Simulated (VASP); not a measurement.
# CdS: electron bands, by element

Greenockite (CdS) in the hexagonal space group P6₃mc, a = 4.081 Å and c = 6.652 Å. Computed with LDA in VASP (a plane-wave cutoff of 350 eV and 6 × 6 × 4 k-points). The size of the dots shows how much of each state lies on each element, as shares of the weight projected on atoms.

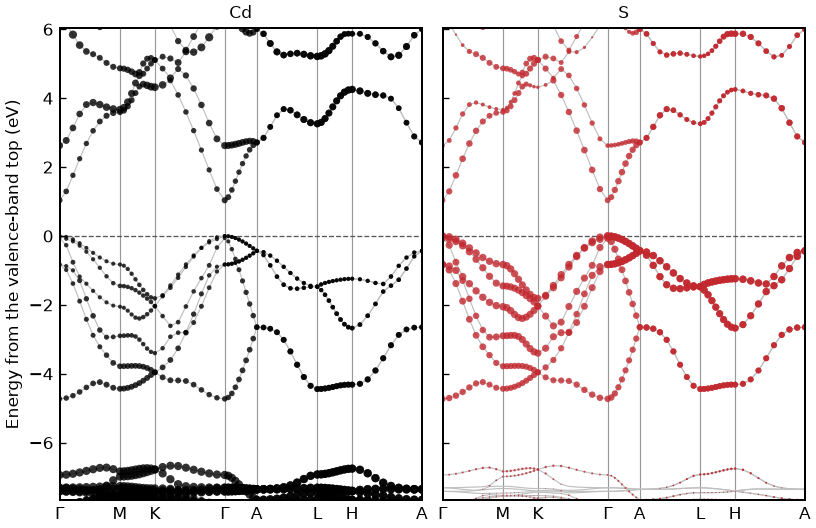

At the valence-band top, at Γ, 78 % of the weight lies on S and 22 % on Cd. At the conduction-band bottom, at Γ, 52 % of the weight lies on Cd and 48 % on S. Both band edges lie at Γ on this path. The smallest gap on the path, 1.04 eV, is a vertical one to within 0.01 eV. LDA as a rule gives too small a gap, so the measured one is probably larger. Spin–orbit coupling isn't included.

Cost of the run (VASP, SCF and bands, LDA, CdS, 4 atoms, k-mesh 6×6×4, cutoff 350 eV): 37 s of wall time on 4 MPI ranks of AMD EPYC 7R43 (Zen 3), shared host.
